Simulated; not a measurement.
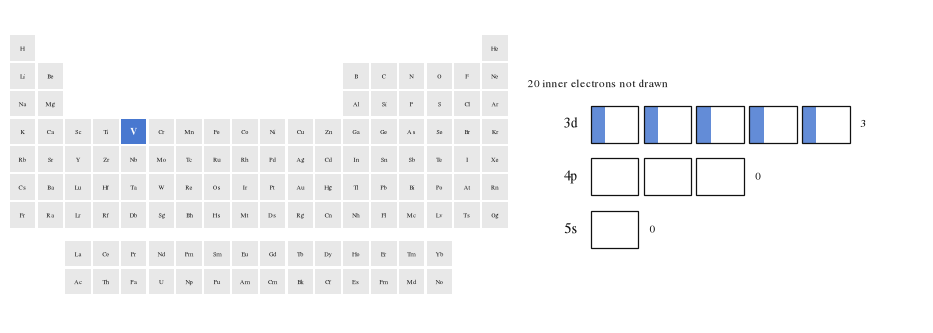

Left, the place of vanadium in the periodic table; right, the outer shells as the input fills them: a box for each of the 2l + 1 orbitals, shaded by the share of the shell that is filled, with the electron count at the right.

# Atomic calculation, with input and output: V

- system: atomic vanadium (V) in the configuration [Ar] 3d3 4s2 (high spin).
- method: scalar-relativistic Kohn-Sham, PBE, spin-polarised, spherical densities, finite nucleus (the in-house radial solver)

## Input
```
Z 23
configuration [Ar] 3d3 4s2 4p0 5s0
relativity scalar-relativistic
functional pbe,pbe
spin polarised
nucleus finite rms 3.6002 fm
c 137.035999084
```

Energies in input and log are in hartree, lengths in bohr (the nuclear radius in fm).

## The program's output
```
1s      1   1.0000        -197.12879394
2s      1   1.0000         -22.14377655
2p      1   3.0000         -18.48410863
3s      1   1.0000          -2.61484367
3p      1   3.0000          -1.65224074
3d      1   3.0000          -0.22061762
4s      1   1.0000          -0.18287804
4p      1   0.0000          -0.05769942
5s      1   0.0000          -0.00261564
1s      2   1.0000        -197.12922153
2s      2   1.0000         -22.10871583
2p      2   3.0000         -18.45718897
3s      2   1.0000          -2.51177160
3p      2   3.0000          -1.55067222
3d      2   0.0000          -0.13304717
4s      2   1.0000          -0.15740323
4p      2   0.0000          -0.04707693
5s      2   0.0000          -0.00292359
Etot -949.0691586273764
Ekin 957.8650705906427
Encl -2259.1095211708725
Eh 397.37349721291065
Exc -45.19820526005732
err 3.445140071732442e-09
it 17
```

## Orbitals

```tsv
orbital	occupation	energy (eV)	⟨r⟩ (bohr)	outer maximum (bohr)
1s down	1	−5364.2	0.06644	0.0435
1s up	1	−5364.1	0.06644	0.0435
2s up	1	−602.563	0.3084	0.256
2s down	1	−601.609	0.3080	0.255
2p up	3	−502.978	0.2743	0.208
2p down	3	−502.246	0.2739	0.208
3s up	1	−71.154	0.9486	0.820
3s down	1	−68.349	0.9498	0.820
3p up	3	−44.960	1.016	0.845
3p down	3	−42.196	1.020	0.845
3d up	3	−6.003	1.414	0.892
4s up	1	−4.976	3.283	2.71
4s down	1	−4.283	3.481	2.86
3d down	0	−3.620	1.556	0.900
4p up	0	−1.570	4.576	3.56
4p down	0	−1.281	4.990	3.82
```

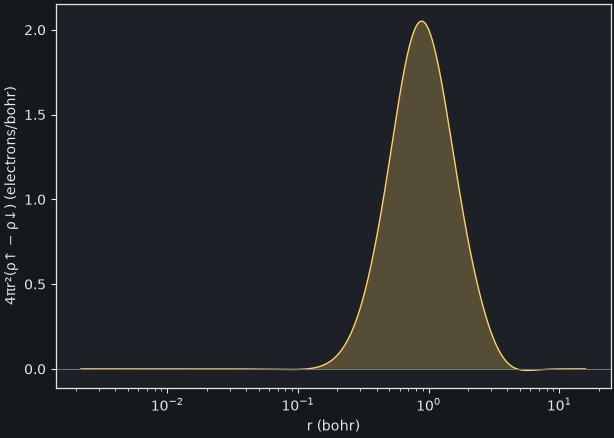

The radial spin density. The curve integrates to 3 unpaired electrons, held by 3d (+3). Its largest value, 2.05 electrons/bohr, lies near r = 0.88 bohr. Regions of the opposite sign hold 0.023 electrons in all, from the polarisation of filled shells.

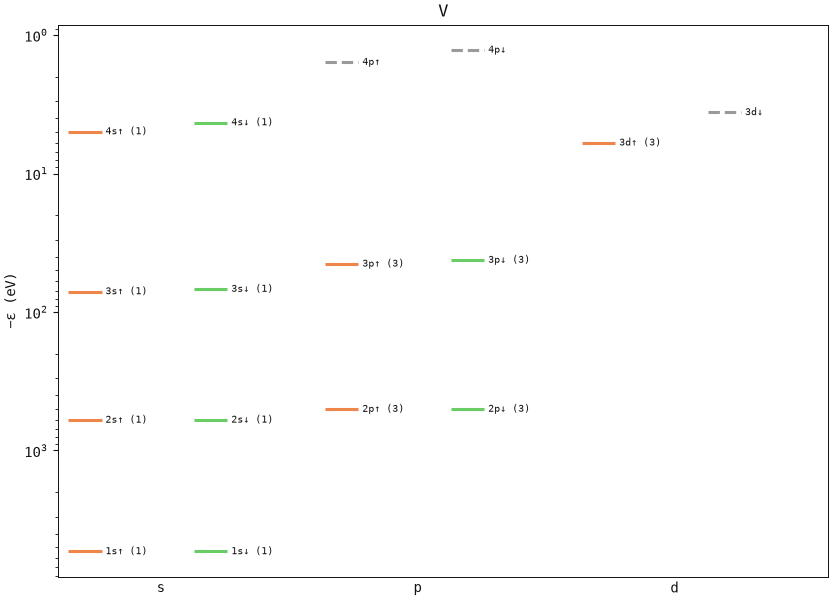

The occupied levels and a few empty ones, on a logarithmic scale of binding energy, are drawn (occupations in brackets, up spins at the left of each column and down spins at the right, empty levels dashed). The highest occupied level is 4s down at −4.28 eV. The highest 7 occupied levels, from the top down, are 4s down (−4.28 eV), 4s up (−4.98 eV), 3d up (−6.00 eV), 3p down (−42.2 eV), 3p up (−45.0 eV), 3s down (−68.3 eV), 3s up (−71.2 eV). The lowest empty level drawn is 3d down at −3.62 eV. The largest exchange splitting (down less up) among the shells drawn in both spins is that of 3s, 2.80 eV. The open 3d shell lies under a filled one.

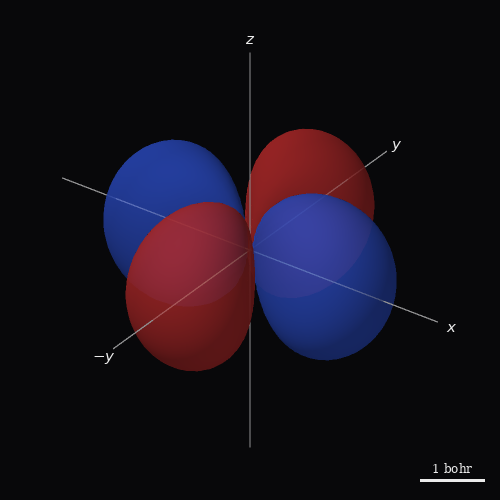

The 3d(x²−y²) orbital of up spin. The radial function comes from the spherical calculation and is multiplied by a real spherical harmonic; the overall sign is chosen so that the largest lobe of P(r) is positive; at the scalar-relativistic level it is the large component. The surface of constant |ψ| that holds about 85 % of the electron is drawn, blue where ψ is positive and red where it is negative. It has two nodal planes at 45° to x and y and no radial node. The maximum of P² lies at 0.892 bohr, ⟨r⟩ = 1.41 bohr, 90 % of the charge lies within 2.49 bohr, and the eigenvalue is −6.00 eV, with 3 electrons in the shell for this spin.

## Results in brief

- outcome: converged
- total energy: −949.069159 hartree
- kinetic energy: 957.865071 hartree
- electron–nucleus energy: −2259.1095 hartree
- Hartree energy: 397.373497 hartree
- exchange–correlation energy: −45.198205 hartree
- radius at density 0.001 e/bohr³: 4.73 bohr
- SCF iterations: 17
- hardware: 1 CPU thread, shared host

The run behind this took 0.18 s of wall time on one thread (processor not recorded).
